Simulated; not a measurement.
# Ge on the Ca site in CaF₂: how the atoms around it move

Ge on the Ca site in CaF₂, a crystal with space group Fm3̄m: charge state +1, in a supercell of 81 atoms whose total spin moment was set to 1 μB. The atoms were relaxed with PBEsol.

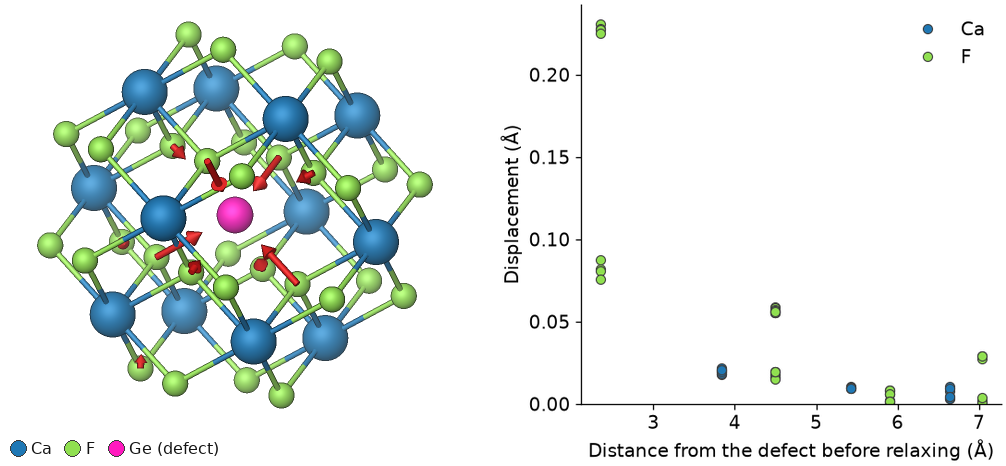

Left: the surroundings of the defect before relaxing, with arrows 6 times as long as the displacements. Right: how far each other atom moves.

The nearest neighbours of the Ge atom are eight F. Their distance from it shrinks from 2.35 to 2.19 Å on average. They don't all do so alike: afterwards they lie between 2.12 and 2.28 Å away. The largest displacement of another atom is 0.23 Å; beyond 5.7 Å, half the shortest distance between a defect and its periodic image, no atom moves by more than 0.03 Å.

Run time: 3.9 min on 4 threads of Arm Neoverse V2, shared host (relaxation of atoms, PBEsol, spin-polarised, Ca26GeF54, 81 atoms, charge +1, k-mesh 1×1×1, cutoff 420 eV).
